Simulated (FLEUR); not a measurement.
# A series of single points on C

System: C (P6₃/mmc, 4 atoms in the cell).
Method: Kohn-Sham DFT of a periodic cell, PZ, all-electron, no spin polarisation (FLEUR MaX-R8.1 (patched build s14)).

The 5 runs differ only in the geometry, by an even scaling of the cell at fixed fractional positions. The structure derives from an entry of the Crystallography Open Database.

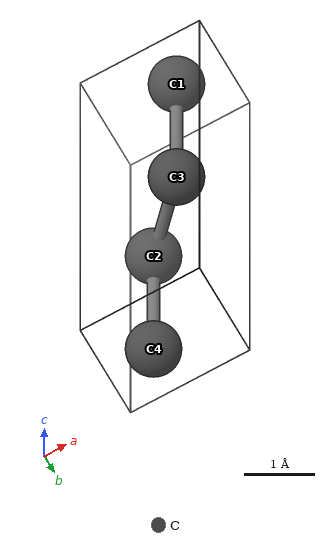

Figure 1. The structure of run 3 (ball-and-stick view of the cell of the calculation, seen at an oblique angle; atoms are numbered from 1 in the order of the input).

## Input of run 3
```
<?xml version="1.0" encoding="UTF-8" standalone="no"?>
<fleurInput fleurInputVersion="0.39">
   <comment>
      C                                                                                                   
   </comment>
   <calculationSetup>
      <cutoffs Kmax="5.19" Gmax="16.1" GmaxXC="16.1" numbands="0"/>
      <scfLoop itmax="60" minDistance="0.00001" maxIterBroyd="15" imix="Anderson" alpha="0.05" precondParam="0.0" spinf="2.0"/>
      <coreElectrons ctail="T" frcor="F" kcrel="0" coretail_lmax="0"/>
      <xcFunctional name="pz" relativisticCorrections="F"/>
      <magnetism jspins="1"/>
      <soc l_soc="F" theta="0.0" phi="0.0" spav="F"/>
      <expertModes spex="0" secvar="F"/>
      <geometryOptimization l_f="F" forcealpha="1.0" forcemix="BFGS" epsdisp="0.00001" epsforce="0.00001"/>
      <ldaU l_linMix="F" mixParam="0.05" spinf="1.0"/>
   </calculationSetup>
   <cell>
      <bzIntegration valenceElectrons="16.0" mode="hist" fermiSmearingEnergy="0.00183747">
         <kPointListSelection listName="default-1"/>
         <!-- k-points included here -->
         <xi:include xmlns:xi="http://www.w3.org/2001/XInclude" href="kpts.xml"> </xi:include>
      </bzIntegration>
      <!-- symmetry operations included here -->
      <xi:include xmlns:xi="http://www.w3.org/2001/XInclude" href="sym.xml"> </xi:include>
      <bulkLattice scale="1.0000000000">
         <bravaisMatrix>
            <row-1>    4.7660782588536597     0.0000000000000000     0.0000000000000000</row-1>
            <row-2>   -2.3830391294268298     4.1275448486208255     0.0000000000000000</row-2>
            <row-3>    0.0000000000000000     0.0000000000000000     7.7830260167775593</row-3>
         </bravaisMatrix>
      </bulkLattice>
   </cell>
   <atomSpecies>
      <species name="Carbon (C)" element="C" atomicNumber="6">
         <mtSphere radius="1.31" gridPoints="447" logIncrement="0.023"/>
         <atomicCutoffs lmax="5" lnonsphr="3"/>
         <electronConfig flipSpins="F">
            <coreConfig>(1s1/2)</coreConfig>
            <valenceConfig>(2s1/2) (2p1/2) (2p3/2)</valenceConfig>
            <stateOccupation state="(2p1/2)" spinUp="0.333333" spinDown="0.333333"/>
            <stateOccupation state="(2p3/2)" spinUp="0.666667" spinDown="0.666667"/>
         </electronConfig>
         <energyParameters s="2" p="2" d="3" f="4"/>
         <lo type="SCLO" l="0" n="2" eDeriv="2"/>
         <lo type="SCLO" l="1" n="2" eDeriv="2"/>
         <lo type="SCLO" l="2" n="3" eDeriv="2"/>
      </species>
   </atomSpecies>
   <atomGroups>
      <atomGroup species="Carbon (C)">
         <relPos label="                   1">-1.000/3.000 1.000/3.000 -1.000/16.000</relPos>
         <relPos label="                   2">1.000/3.000 -1.000/3.000 7.000/16.000</relPos>
         <relPos label="                   3">-1.000/3.000 1.000/3.000 -7.000/16.000</relPos>
         <relPos label="                   4">1.000/3.000 -1.000/3.000 1.000/16.000</relPos>
         <force calculate="T" relaxXYZ="TTT"/>
      </atomGroup>
   </atomGroups>
   <output dos="F" band="F" slice="F">
      <checks vchk="F" cdinf="F"/>
      <bandDOS minEnergy="-.5*Htr" maxEnergy="0.5*Htr" sigma="0.015" storeEVData="T"/>
      <vacuumDOS vacdos="F" integ="F" star="F" nstars="0" locx1="0.0" locy1="0.0" locx2="0.0" locy2="0.0" nstm="0" tworkf="0.0"/>
      <unfoldingBand unfoldBand="F" supercellX="1" supercellY="1" supercellZ="1"/>
      <plotting iplot="0" polar="F">
         <plot TwoD="T" vec1="  1.0  0.0  0.0" vec2="  0.0  1.0  0.0" vec3="  0.0  0.0  1.0" zero="  0.0  0.0  0.0" file="plot"/>
      </plotting>
      <chargeDensitySlicing numkpt="0" minEigenval="0.0" maxEigenval="0.0" nnne="0" pallst="F"/>
      <specialOutput eonly="F"/>
      <magneticCircularDichroism mcd="F" energyLo="-10.0" energyUp="0.0"/>
   </output>
  <!-- We include the file relax.xml here to enable relaxations (see documentation) -->
  <xi:include xmlns:xi="http://www.w3.org/2001/XInclude" href="relax.xml"> <xi:fallback/> </xi:include>
</fleurInput>
```

Command:
```bash
inpgen -f crystal.txt -profile fastHighL; fleur
```

Run 2 has the same physical settings and fractional positions; its lattice vectors (Å) are:
```
   2.488013    0.000000    0.000000
  -1.244007    2.154683    0.000000
   0.000000    0.000000    4.062936
```

## Results, with one run withheld

```csv
run,volume per atom (Å³),"free energy per atom, from the lowest run given (meV)",gap on the mesh (eV)
1,5.332,14.60,2.97
2,5.445,?,?
3,5.672,0.00,3.17
4,5.899,22.67,3.29
5,6.012,42.03,3.34
```

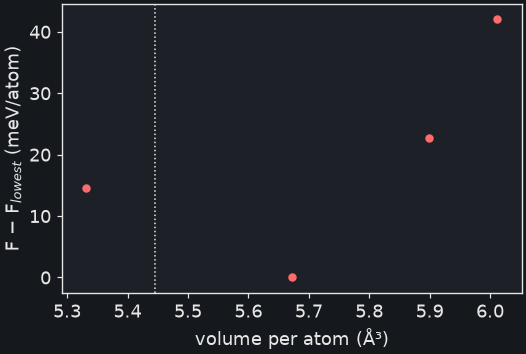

Figure 2. Free energy per atom of the runs given; the dotted line marks run 2.

Estimate the energy of run 2 from the others.

A quadratic polynomial in V^(−2/3) (the Birch–Murnaghan form), fitted to the 4 runs given, misses them by at most 0.07 meV per atom. With x = V^(−2/3) − 0.31270 Å⁻², it reads F = 2.7702 − 1947.7 x + 1.8329e+05 x² (meV per atom). At run 2 it gives 2.34 meV per atom, and the run itself gives 2.39. The fit has its minimum at 5.576 Å³ per atom, where V d²F/dV² gives 473 GPa. Cell shape and fractional positions are held, so this is the stiffness under even scaling; the relaxed bulk modulus wasn't computed. The gap on the mesh goes, without turning, from 2.97 eV in run 1 to 3.34 eV in run 5; run 2 has 3.04 eV. These are gaps of this functional on this mesh, which can miss the band edges; they aren't the measured gap.

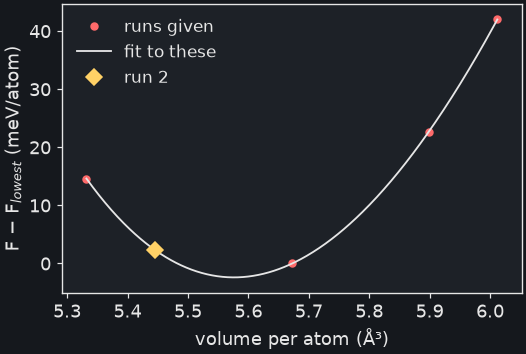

Figure 3. The fit and the withheld run.

## Output (run 2)
```
Welcome to FLEUR        (www.flapw.de)
      MaX-Release 8.1          (www.max-centre.eu)

 ========== k-point set info ==========
 Selected k-point list: default-1
 k-point list type: mesh
 12 x 12 x 7
 Number of k points: 76

 ------------Calculation Setup---------------------------
 Number of OMP-threads    :            1
 Number of basis functions:          420
 Approximate size of matrices (H+S) per k-point:         0.003 GB
 --------------------------------------------------------

 Iteration:     1   Distance:      27.36616632 me/bohr^3

 Iteration:     2   Distance:      25.75589251 me/bohr^3

 Iteration:     3   Distance:       4.23602397 me/bohr^3

 Iteration:     4   Distance:       1.72706813 me/bohr^3

 Iteration:     5   Distance:       0.27022649 me/bohr^3

 Iteration:     6   Distance:       0.05054845 me/bohr^3

 Iteration:     7   Distance:       0.00866801 me/bohr^3

 Iteration:     8   Distance:       0.00060685 me/bohr^3

 Iteration:     9   Distance:       0.00053526 me/bohr^3

 Iteration:    10   Distance:       0.00002733 me/bohr^3

 Iteration:    11   Distance:       0.00000570 me/bohr^3

 ********************************************************************
 Run finished successfully
 Stop message:
   all done
 ********************************************************************
```

Timing: 5 timed runs behind this (PZ equation of state; inputs of 4 atoms) took 35 to 43 s of wall time each (median 36 s), on one thread of Intel Xeon Platinum 8259CL (Skylake/Cascade Lake). The hosts were shared, so the times are rough.
